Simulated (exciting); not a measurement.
Consider TlCl, space group Pm-3m.

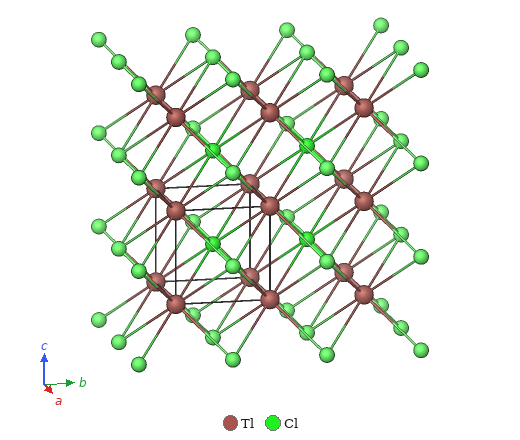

The structure (thallium brown, chlorine green). 1×2×2 cells are drawn. Some periodic images of atoms are drawn too.

```xyz
2
Lattice="3.8340 0.0000 0.0000 0.0000 3.8340 0.0000 0.0000 0.0000 3.8340" Properties=species:S:1:pos:R:3 pbc="T T T"
Tl    0.0000    0.0000    0.0000
Cl    1.9170    1.9170    1.9170
```

Absorber: atom 1, with 8 Cl at 3.32 Å (cubic, site symmetry m-3m). Method: exciting, all-electron LAPW+lo, PBE, exchange and screened direct term (singlet BSE), 4×4×4 shifted k points, 21 conduction bands, |G+q| up to 3 bohr⁻¹ (2 in the exchange term), full RPA screening with nempty = 45, Lorentzian half width 2.83 eV.

The database entry behind the starting cell differs from later determinations by our own check (0.1 to 0.3 % short, probably kX units), so it need not match the best structure at ambient conditions.

**Question.** Predict the Tl L₃ near-edge structure at this level.

Bound core exciton? No bright one: the first bright state (over 5 % of the brightest) lies at 1.19 eV from the Kohn–Sham onset and at 0.61 eV from the lowest bare transition of its own mesh; weaker or dark states reach down to -0.67 eV. Maxima (height): 8.8 eV (1.00).

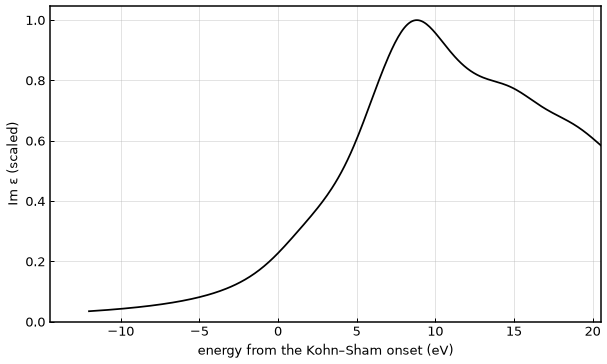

Energy from the Kohn–Sham onset, core level to the lowest empty state found on the meshes used; Im ε in relative units.

Binding energies aren't converged on 64 k points, and fine structure above the first lines is partly noise of the mesh. The kernel cutoff is low for a compact core orbital, so the effect of exchange is a lower bound. The zero comes from the unshifted 4×4×4 ground-state mesh; it is exact only where the band minimum lies on that mesh. The conduction states carry no spin here, so the exchange coupling to the spinor core hole is only partly held. This core level is treated alone, with no coupling to its spin–orbit partner. The Kohn–Sham onset, 12527 eV, is no photon energy (tabulated edge of the element: 12658 eV): the scale needs a rigid shift. No quasiparticle correction widens the gap or stretches the bands. Vibrations and energy-dependent lifetimes are left out. The structure is a published determination, not relaxed.

Wall times in the study that this comes from, which may hold more runs than are used here (exciting, PBE, LAPW, TlCl, 2 atoms, k-mesh 4×4×4), all on 2 MPI ranks of Arm Neoverse V2, shared host:

| run | empty bands | runs | wall time |
| --- | --- | --- | --- |
| SCF | – | 2 | 18 to 20 s each |
| core-level BSE | 21 | 1 | 21 min |

Each time is that of one step. Some steps read the files of earlier runs, which need not all be listed here.

[Banner, clock and machine lines of the logs are left out without a mark of their own.]

[Logs are printed without paths, hosts, clocks, repeated set-up lines and the standing remarks that a program may print on its own settings, such as how far it seeks lower states.]

[Hosts, paths, dates, database ids (printed as entryN), source tags and the programs' standing remarks are cut or masked in the printed files.]
